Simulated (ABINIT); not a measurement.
# Excitons of MoSe2 (P6_3/mmc) on ever denser meshes

Aim: the absorption spectrum of MoSe2 (P6_3/mmc) with electron-hole interaction, and what each part of the kernel does.

Method: PBE and many-body steps on it, plane waves, in ABINIT 10.8.3.

The database entry behind the starting cell has ideal inner coordinates that were not refined, so it need not match the best structure at ambient conditions.

**1. The starting structure**

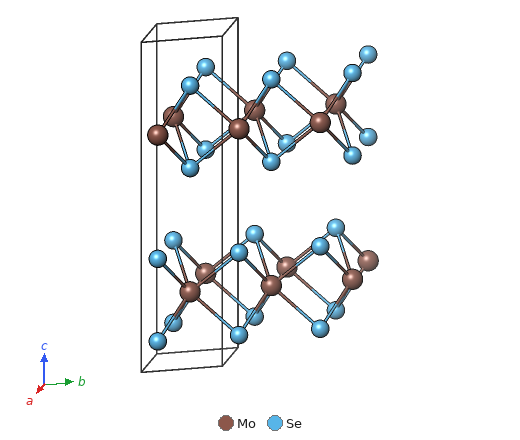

The starting structure, seen slightly off an axis (molybdenum brown, selenium blue). 2×3×1 cells are drawn.

The cell and positions come from the Crystallography Open Database and are kept as given unless a step says otherwise.

**2. Empty states on the mesh, 3×3×1 mesh, 225 bands**

This step: ABINIT 10.8.3; DFT, PBE, plane waves, norm-conserving pseudopotentials.

The sums over transitions need many empty states on a uniform mesh; this step solves for them.

File run.abi:

```
acell 3*1.0 Angstrom
rprim 
  3.287999999975 0.000000000006 0.000000000000
  -1.643999999993 2.847491527619 0.000000000000
  0.000000000000 0.000000000000 12.900000000000
ntypat 2
znucl 42 34
natom 6
typat 1 1 2 2 2 2
xred 
  0.333333333333 0.666666666667 0.250000000000
  0.666666666667 0.333333333333 0.750000000000
  0.333333333333 0.666666666667 0.625000000000
  0.666666666667 0.333333333333 0.125000000000
  0.333333333333 0.666666666667 0.875000000000
  0.666666666667 0.333333333333 0.375000000000
pp_dirpath "pseudos"
pseudos "Mo.upf, Se.upf"
ecut 48
ngkpt 3 3 1
nshiftk 1
shiftk 0 0 0
kptopt 1
chksymbreak 0
iscf -2
irdden 1
istwfk *1
nband 225
nbdbuf 20
tolwfr 1e-09
nstep 60
prtvol 0
indata_prefix "in"
outdata_prefix "out"
tmpdata_prefix "tmp"
```

Command:

```sh
$ OMP_NUM_THREADS=2 mpirun -n 3 abinit run.abi > log
```

Numbers of over 12 decimals in the logs are rounded to 6 here.

Output:

```text
.Version 10.8.3 of ABINIT. v10.8.2 released Aug 2026.

 Symmetries : space group P6_3/m m c (#194); Bravais hP (primitive hexag.)
[... echo of the input left out ...]
== DATASET  1 ==================================================================
-   mpi_nproc: 3, omp_nthreads: 2 (-1 if OMP is not activated)

--- !DatasetInfo
iteration_state: {dtset: 1, }
dimensions: {natom: 6, nkpt: 3, mband: 225, nsppol: 1, nspinor: 1, nspden: 1, mpw: 12966, }
cutoff_energies: {ecut:  48.0, pawecutdg:  -1.0, }
[...]
2.43270    2.43860    2.43860    2.45735    2.46073    2.46737    2.47219    2.47356
   2.47357    2.49433    2.51179    2.51193    2.51230    2.51511    2.51549    2.51656
   2.51939
 prteigrs : prtvol=0 or 1, do not print more k-points.

== END DATASET(S) ==============================================================
================================================================================

 -outvars: echo values of variables after computation  --------
            nband         225
             nkpt           3
          spgroup         194
 [... the other variables as echoed above ...]

 Calculation completed.
```

It took 1.7 min on 3 MPI ranks of Arm Neoverse V1, shared host; peak memory 0.4 GiB; 8 min of CPU time.

This step gave:

```yaml
gap: 0.8933 eV
k_of_the_valence_top: 0, 0, 0
k_of_the_conduction_bottom: 0.3333, 0.3333, 0
least_direct_gap: 1.376 eV
k_points_computed: 3
lowest_point_of_the_top_converged_band_above_the_valence_top: 54.9303 eV
```

On this mesh the gap is 0.893 eV.

The density comes from a self-consistent run that is not shown.

**3. Screening, 3×3×1 mesh, 205 bands, screening to 130.6 eV**

The RPA dielectric matrix is built and inverted for each q.

This step: RPA screening on PBE, plane waves, norm-conserving pseudopotentials.

Changes to run.abi since step 2:

```diff
@@ -24,10 +24,11 @@
 chksymbreak 0
-iscf -2
-irdden 1
 istwfk *1
-nband 225
-nbdbuf 20
-tolwfr 1e-09
-nstep 60
-prtvol 0
+occopt 1
+irdwfk 1
+optdriver 3
+nband 205
+ecuteps 4.8
+inclvkb 2
+awtr 1
+symchi 1
 indata_prefix "in"
```

Command:

```sh
$ OMP_NUM_THREADS=1 mpirun -n 8 abinit run.abi > log
```

Output:

```text
.Version 10.8.3 of ABINIT. v10.8.2 released Aug 2026.

 Symmetries : space group P6_3/m m c (#194); Bravais hP (primitive hexag.)
[... echo of the input left out ...]
== DATASET  1 ==================================================================
-   mpi_nproc: 8, omp_nthreads: 1 (-1 if OMP is not activated)

--- !DatasetInfo
iteration_state: {dtset: 1, }
dimensions: {natom: 6, nkpt: 3, mband: 205, nsppol: 1, nspinor: 1, nspden: 1, mpw: 12966, }
cutoff_energies: {ecut:  48.0, pawecutdg:  -1.0, }
[...]
--------------------------------------------------------------------------------
[... chi0 elements left out ...]
 For q-point:  0.000010 0.000020 0.000030
  dielectric constant =  18.6180
  dielectric constant without local fields =  21.0224

  Average fulfillment of the sum rule on Im[epsilon] for q-point    1 :     41.43  [%]
[... wings left out ...]
  q-point number  2        q = ( 0.333333, 0.000000, 0.000000) [r.l.u.]
--------------------------------------------------------------------------------
[... chi0 elements left out ...]
  Average fulfillment of the sum rule on Im[epsilon] for q-point    2 :     39.59  [%]

 [... 1 further q-points ...]
```

Run time: 68 s. Hardware: 8 MPI ranks; peak memory 3.6 GiB.

Numbers from this step:

```yaml
eps_infinity_with_local_fields_on_this_mesh_along_the_program_s_q_direction: 18.62
the_same_without_local_fields: 21.02
plasma_frequency: 37.62 eV
plane_waves_in_the_screening_matrix: 379
```

Local fields lower ε∞ by 11 %. On a Γ-centred mesh this coarse the value itself is usually too large, while a short band sum pulls it down.

**4. Self-energy, 3×3×1 mesh, 205 bands, screening to 130.6 eV**

The self-energy is evaluated for the states that the input lists, and the levels follow from it, in one-shot runs by the linearised quasiparticle equation.

This step: G0W0 on PBE, plane waves, norm-conserving pseudopotentials.

Changes to run.abi since step 3:

```diff
@@ -27,8 +27,17 @@
 irdwfk 1
-optdriver 3
+optdriver 4
 nband 205
+gwcalctyp 0
+ecutsigx 48
+symsigma 1
+nkptgw 2
+kptgw 
+  0.0000000000 0.0000000000 0.0000000000
+  0.3333333333 0.3333333333 0.0000000000
+bdgw 
+  61 64
+  61 64
 ecuteps 4.8
-inclvkb 2
-awtr 1
-symchi 1
+irdscr 1
+ppmodel 1
 indata_prefix "in"
```

Output:

```text
.Version 10.8.3 of ABINIT. v10.8.2 released Aug 2026.

 Symmetries : space group P6_3/m m c (#194); Bravais hP (primitive hexag.)
[... echo of the input left out ...]
== DATASET  1 ==================================================================
-   mpi_nproc: 8, omp_nthreads: 1 (-1 if OMP is not activated)

--- !DatasetInfo
iteration_state: {dtset: 1, }
dimensions: {natom: 6, nkpt: 3, mband: 205, nsppol: 1, nspinor: 1, nspden: 1, mpw: 12966, }
cutoff_energies: {ecut:  48.0, pawecutdg:  -1.0, }
[...]
Band     E0 <VxcDFT>   SigX SigC(E0)      Z dSigC/dE  Sig(E)    E-E0       E
[...]
63  10.132 -17.558 -12.754  -3.787   0.778  -0.285 -16.766   0.792  10.924
       64  10.132 -17.558 -12.754  -3.787   0.778  -0.285 -16.766   0.792  10.924

== END DATASET(S) ==============================================================
================================================================================

 -outvars: echo values of variables after computation  --------
           etotal      0.0000000000E+00
            nband         205
             nkpt           3
          spgroup         194
 [... the other variables as echoed above ...]

 Calculation completed.
```

Elapsed: 13 s, on 8 MPI ranks; peak memory 2 GiB.

Numbers from this step:

```
G0W0 gap on the points computed              : 1.454 eV
starting gap on the mesh                     : 0.8933 eV
k of the valence top                         : 0, 0, 0
k of the conduction bottom                   : 0.3333, 0.3333, 0
least direct G0W0 gap on the computed points : 1.948 eV
```

The gap on the mesh goes from 0.89 eV to 1.45 eV, a correction of +0.56 eV.

The gap opens by 0.561 eV; the next steps shift the empty bands rigidly by 0.572 eV, the correction at the start's least direct gap.

**5. Excitons**

Optical absorption needs the electron-hole interaction, solved here in a basis of vertical transitions on the mesh.

This step: Bethe-Salpeter equation on PBE with a scissors shift, plane waves, norm-conserving pseudopotentials.

Changes to run.abi since step 4:

```diff
@@ -27,17 +27,17 @@
 irdwfk 1
-optdriver 4
-nband 205
-gwcalctyp 0
-ecutsigx 48
-symsigma 1
-nkptgw 2
-kptgw 
-  0.0000000000 0.0000000000 0.0000000000
-  0.3333333333 0.3333333333 0.0000000000
-bdgw 
-  61 64
-  61 64
-ecuteps 4.8
+optdriver 99
+bs_calctype 1
+mbpt_sciss 0.572 eV
+bs_loband 56
+nband 70
+bs_exchange_term 1
+bs_coulomb_term 11
+bs_coupling 0
+bs_algorithm 1
+bs_freq_mesh 0 5 0.05 eV
+zcut 0.1 eV
+ecuteps 3
+ecutwfn 24
+inclvkb 2
 irdscr 1
-ppmodel 1
 indata_prefix "in"
```

Output:

```text
.Version 10.8.3 of ABINIT. v10.8.2 released Aug 2026.

 Symmetries : space group P6_3/m m c (#194); Bravais hP (primitive hexag.)
[... echo of the input left out ...]
== DATASET  1 ==================================================================
-   mpi_nproc: 8, omp_nthreads: 1 (-1 if OMP is not activated)

--- !DatasetInfo
iteration_state: {dtset: 1, }
dimensions: {natom: 6, nkpt: 3, mband: 70, nsppol: 1, nspinor: 1, nspden: 1, mpw: 4586, }
cutoff_energies: {ecut:  24.0, pawecutdg:  -1.0, }
electrons: {nelect:   1.24000000E+02, charge:   0.00000000E+00, occopt:   1.00000000E+00, tsmear:   1.00000000E-02, }

 Exciton: Calculation of dielectric properties by solving the Bethe-Salpeter equation
 in frequency domain and reciprocal space on a transitions basis set.
 Based on a program developed by L. Reining, V. Olevano, F. Sottile,
 S. Albrecht, and G. Onida. Incorporated in ABINIT by M. Giantomassi.

.Using double precision arithmetic ; gwpc =  8

[... cell and pseudopotentials left out ...]
--------------------------------------------------------------------------------

 ==== K-mesh for the wavefunctions ====
 Number of points in the irreducible wedge :     3
[... list of points left out ...]
 Together with 24 symmetry operations and time-reversal symmetry
 yields     9 points in the full Brillouin Zone.

 ==== Q-mesh for the screening function ====
 Number of points in the irreducible wedge :     3
[... list of points left out ...]
 Together with 24 symmetry operations and time-reversal symmetry
 yields     9 points in the full Brillouin Zone.

 vcoul_init : cutoff-mode = AUXILIARY_FUNCTION
 q-points for optical limit:   1
     1)      0.000010    0.000020    0.000030
 setmesh: FFT mesh size selected  =    20x   20x   80
          total number of points  =        32000

 ==== Fundamental parameters for the solution of the Bethe-Salpeter equation: ====
 Algorithm: Direct diagonalization.
 Dimension of the v, W matrices,  npweps  = 217
 Cutoff for the wavefunctions,    npwwfn  = 4577
 Number of k-points in the IBZ,   nkibz   = 3
 Highest empty band included,     nband   = 70
 === Spin UP ===
 Number of resonant transitions          504
 Lowest occupied state                   56
 Highest occupied state                  62
 Lowest unoccupied state                 63
 Highest unoccupied state                70
 Minimum frequency [eV]           Emin    =   0.00
 Maximum frequency [eV]           Emax    =   5.00
 Frequency step [eV]              dE      =   0.05
 Lorentzian broadening [eV]       eta     =   0.10
 RPA L0 with KS energies and KS wavefunctions
 Scissors operator energy [eV] =          0.57
 Local fields effects (v term) included
 Excitonic effects (W term) included
 Full W_GG' included
 W is read from an external SCR file
 Resonant-only calculation (Hermitian case)

 Calculating epsilon_Macro(q-->0,w), along the following directions:
 q = (  0.856409  0.000000  0.000000) [r.l.u.]
 q = (  0.000000  0.856409  0.000000) [r.l.u.]
 q = (  0.000000  0.000000  3.879794) [r.l.u.]
 q = (  0.988896 -0.494448  0.000000) [r.l.u.]
 q = (  0.000000  0.856409  0.000000) [r.l.u.]
 q = (  0.000000  0.000000  3.879794) [r.l.u.]
 Number of electrons calculated from density =  123.1004; Expected =  124.0000
 average of density, n =  0.151035
 r_s =    1.1649
 omega_plasma =   37.4882 [eV]

. Writing resonant excitonic Hamiltonian on file out_BSR; file size=   0.00 [Gb].
 Direct diagonalization of the resonant excitonic Hamiltonian, Matrix size= 504
. Using LAPACK sequential version.
 Excitonic eigenvalues in eV up to n=   32
   1.59863   1.60056   1.60081   1.60274   2.08676   2.08710   2.08755   2.08788
   2.55840   2.59658   2.71835   2.73156   2.73163   2.77937   2.77939   2.80910
   3.03109   3.03115   3.03689   3.03725   3.07573   3.07610   3.11904   3.12902
   3.12919   3.14033   3.14384   3.14399   3.16527   3.17984   3.20443   3.20461

 First excitonic eigenvalue=    1.60 [eV]
 Last  excitonic eigenvalue=   16.00 [eV]

 GW  direct gap       1.95  0.00 [eV]
 EXC direct gap       1.60  0.00 [eV]
 EXC binding energy   0.35  0.00 [eV]

 Excitonic eigenvalues up to the GW energy gap [eV]
  1 (  1.60  0.00)
  2 (  1.60  0.00)
  3 (  1.60  0.00)
  4 (  1.60  0.00)

 Macroscopic dielectric function:
 omega [eV] <KS_RPA_nlf>  <GW_RPA_nlf>  <BSE>
   0.0000  14.7028   0.0000  11.8444   0.0000  13.4687   0.0000
   0.0500  14.7122   0.0383  11.8483   0.0155  13.4757   0.0284
   0.1000  14.7405   0.0770  11.8598   0.0311  13.4968   0.0571
   0.1500  14.7881   0.1167  11.8791   0.0468  13.5322   0.0864
   0.2000  14.8554   0.1580  11.9063   0.0629  13.5821   0.1165
   0.2500  14.9435   0.2014  11.9415   0.0794  13.6472   0.1479
   0.3000  15.0535   0.2477  11.9850   0.0963  13.7282   0.1809
   0.3500  15.1869   0.2975  12.0371   0.1140  13.8258   0.2160
   0.4000  15.3456   0.3520  12.0981   0.1323  13.9412   0.2535
   0.4500  15.5321   0.4121  12.1684   0.1516  14.0756   0.2941

 Writing KS-RPA macroscopic dielectric function without local fields to file: out_RPA_NLF_MDF
 Writing GW-RPA macroscopic dielectric function without local fields to file: out_GW_NLF_MDF
 Writing EXC Macroscopic dielectric function to file: out_EXC_MDF

== END DATASET(S) ==============================================================
================================================================================

 -outvars: echo values of variables after computation  --------
           etotal      0.0000000000E+00
            nband          70
             nkpt           3
          spgroup         194
 [... the other variables as echoed above ...]

 Calculation completed.
```

Elapsed: 14 s, on 8 MPI ranks; peak memory 1.1 GiB.

Numbers from this step:

```
direct gap of the transition levels                            : 1.948 eV
transitions in the window                                      : 504
first strong exciton (over a fiftieth of the strongest listed) : 1.601 eV
lowest state                                                   : 1.599 eV
binding of the lowest state below the direct gap               : 0.3494 eV
Coulomb term of one mesh cell                                  : 0.2136 eV
```

The binding is 1.6 times the screened Coulomb term of one mesh cell (0.21 eV), so it is not shown settled.

The lowest state lies at 1.599 eV, 0.349 eV under the direct gap.

Lines within 3 meV are set at the lowest of them, and the highest group, which the list may cut short, is left out; lines within 3 meV are set at the lowest of them, and the highest group, which the list may cut short, is left out. Exciton lines, with heights relative to the strongest:

```
position (eV)  lines merged  oscillator strength, relative
        1.599             4                            100
        2.087             4                            1.6
        2.558             1                            0.0
        2.597             1                            3.3
        2.718             1                            0.0
        2.732             2                            0.0
```

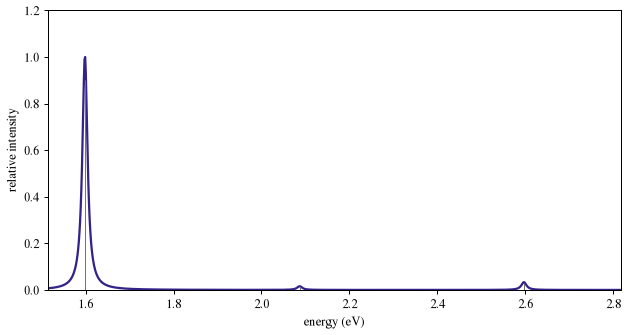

The exciton spectrum, broadened with Lorentzians of width 0.014 eV; bars mark the lines.

The ε₂ has structure finer than the step of the table below, so its rows give means over 0.25 eV, whole bins alone (the curve runs from 0 to 5 eV). Peaks (eV: height): BSE 1.600: 48.6, 3.350: 41.7; no electron-hole interaction 1.950: 33.1, 3.700: 37.3, 4.850: 12.5; Kohn-Sham, no shift 1.400: 32.8, 3.100: 37.6, 4.300: 12.6.

Mean over the three Cartesian directions of q; broadening 0.1 eV; transition window only. Limits: finite bands, cutoff and mesh; no spin-orbit coupling; coarse k mesh; exciton not shown settled in the k mesh. ε₂ against photon energy; means over each step:

```csv
photon energy (eV),BSE,no electron-hole interaction,"Kohn-Sham, no shift"
0.25,0.150,0.0800,0.205
0.50,0.344,0.174,0.491
0.75,0.671,0.302,1.05
1.00,1.42,0.510,2.84
1.25,4.26,0.928,15.6
1.50,26.5,2.11,27.7
1.75,19.8,9.16,8.15
2.00,4.11,28.8,2.83
2.25,2.28,13.6,3.62
2.50,2.86,3.29,3.94
2.75,4.49,3.45,8.95
3.00,15.9,3.39,24.0
3.25,33.4,7.68,27.2
3.50,20.3,16.8,9.04
3.75,5.92,31.4,5.28
4.00,4.03,13.3,4.99
4.25,5.97,5.38,10.4
4.50,6.48,4.94,8.86
4.75,4.39,8.62,8.21
```

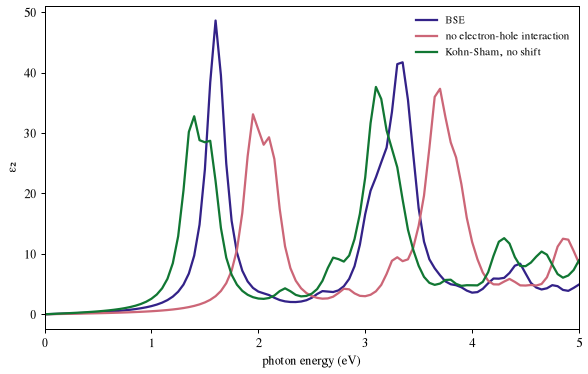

ε₂ against photon energy.

**6. Model screening**

Changes to run.abi since step 5:

```diff
@@ -30,6 +30,6 @@
 mbpt_sciss 0.572 eV
-bs_loband 56
-nband 70
+bs_loband 61
+nband 64
 bs_exchange_term 1
-bs_coulomb_term 11
+bs_coulomb_term 21
 bs_coupling 0
@@ -41,3 +41,4 @@
 inclvkb 2
-irdscr 1
+mdf_epsinf 18.62
+irdden 1
 indata_prefix "in"
```

Output:

```text
.Version 10.8.3 of ABINIT. v10.8.2 released Aug 2026.

 Symmetries : space group P6_3/m m c (#194); Bravais hP (primitive hexag.)
[... echo of the input left out ...]
== DATASET  1 ==================================================================
-   mpi_nproc: 8, omp_nthreads: 1 (-1 if OMP is not activated)

--- !DatasetInfo
iteration_state: {dtset: 1, }
dimensions: {natom: 6, nkpt: 3, mband: 64, nsppol: 1, nspinor: 1, nspden: 1, mpw: 4586, }
cutoff_energies: {ecut:  24.0, pawecutdg:  -1.0, }
electrons: {nelect:   1.24000000E+02, charge:   0.00000000E+00, occopt:   1.00000000E+00, tsmear:   1.00000000E-02, }

 Exciton: Calculation of dielectric properties by solving the Bethe-Salpeter equation
 in frequency domain and reciprocal space on a transitions basis set.
 Based on a program developed by L. Reining, V. Olevano, F. Sottile,
 S. Albrecht, and G. Onida. Incorporated in ABINIT by M. Giantomassi.

.Using double precision arithmetic ; gwpc =  8

[... cell and pseudopotentials left out ...]
--------------------------------------------------------------------------------

 ==== K-mesh for the wavefunctions ====
 Number of points in the irreducible wedge :     3
[... list of points left out ...]
 Together with 24 symmetry operations and time-reversal symmetry
 yields     9 points in the full Brillouin Zone.

 ==== Q-mesh for the screening function ====
 Number of points in the irreducible wedge :     3
[... list of points left out ...]
 Together with 24 symmetry operations and time-reversal symmetry
 yields     9 points in the full Brillouin Zone.

 vcoul_init : cutoff-mode = AUXILIARY_FUNCTION
 q-points for optical limit:   1
     1)      0.000010    0.000020    0.000030
 setmesh: FFT mesh size selected  =    20x   20x   80
[...]
average of density, n =  0.151035
 r_s =    1.1649
 omega_plasma =   37.4882 [eV]

. Writing resonant excitonic Hamiltonian on file out_BSR; file size=   0.00 [Gb].
 Direct diagonalization of the resonant excitonic Hamiltonian, Matrix size= 36
. Using LAPACK sequential version.
 Excitonic eigenvalues in eV up to n=   32
   1.69940   1.70090   1.70184   1.70332   1.93274   1.93303   1.93375   1.93403
   2.77202   2.77205   3.08417   3.08444   3.11554   3.11575   3.15350   3.24473
   3.24498   3.25157   3.28139   3.29774   3.29823   3.30076   3.30274   3.30332
   3.32167   3.32267   3.32594   3.32960   3.48805   3.48905   3.52348   3.52430

 First excitonic eigenvalue=    1.70 [eV]
 Last  excitonic eigenvalue=    5.42 [eV]

 GW  direct gap       1.95  0.00 [eV]
 EXC direct gap       1.70  0.00 [eV]
 EXC binding energy   0.25  0.00 [eV]

 Excitonic eigenvalues up to the GW energy gap [eV]
  1 (  1.70  0.00)
  2 (  1.70  0.00)
  3 (  1.70  0.00)
[...]
7 (  1.93  0.00)
  8 (  1.93  0.00)

 Macroscopic dielectric function:
 omega [eV] <KS_RPA_nlf>  <GW_RPA_nlf>  <BSE>
   0.0000   8.0516   0.0000   6.1008   0.0000   6.9369   0.0000
   0.0500   8.0596   0.0328   6.1038   0.0121   6.9417   0.0192
   0.1000   8.0838   0.0660   6.1128   0.0243   6.9559   0.0387
[...]
0.4000   8.6056   0.3066   6.2999   0.1047   7.2568   0.1714
   0.4500   8.7679   0.3607   6.3555   0.1204   7.3478   0.1987

 Writing KS-RPA macroscopic dielectric function without local fields to file: out_RPA_NLF_MDF
 Writing GW-RPA macroscopic dielectric function without local fields to file: out_GW_NLF_MDF
 Writing EXC Macroscopic dielectric function to file: out_EXC_MDF

== END DATASET(S) ==============================================================
================================================================================

 -outvars: echo values of variables after computation  --------
           etotal      0.0000000000E+00
            nband          64
             nkpt           3
          spgroup         194
 [... the other variables as echoed above ...]

 Calculation completed.
```

Wall time 5.9 s (8 MPI ranks); peak memory 0.36 GiB; 47 s of CPU time.

This step gave:

| Property | Result |
| --- | --- |
| direct gap of the transition levels | 1.948 eV |
| transitions in the window | 36 |
| first strong exciton (over a fiftieth of the strongest listed) | 1.702 eV |
| lowest state | 1.699 eV |
| binding of the lowest state below the direct gap | 0.2486 eV |
| Coulomb term of one mesh cell | 0.2136 eV |

The binding is 1.2 times the screened Coulomb term of one mesh cell (0.21 eV), so it is not shown settled.

The lowest state lies at 1.699 eV, 0.249 eV under the direct gap.

[end of part 1 of 3]

[Paths, hosts, dates, memory and timing lines, banners, echoed tables and standing remarks are left out of the program output.]

[Logs are printed without paths, hosts, clocks, repeated set-up lines and the standing remarks that a program may print on its own settings, such as how far it seeks lower states.]

[Runs of the session that timed out or met a known fault of the program may be left out.]

[Hosts, paths, dates, database ids (printed as entryN), source tags and the programs' standing remarks are cut or masked in the printed files.]

[G0W0 gaps are taken among the corrected bands and points alone; a level outside them can change the order at an edge.]

[Where the unnamed code stands beside ABINIT at settings called matched, ABINIT's density can come from a denser mesh and the files from another edition; pairs whose starting gaps differed by over 0.03 eV were left out, so agreement reads better than it is.]
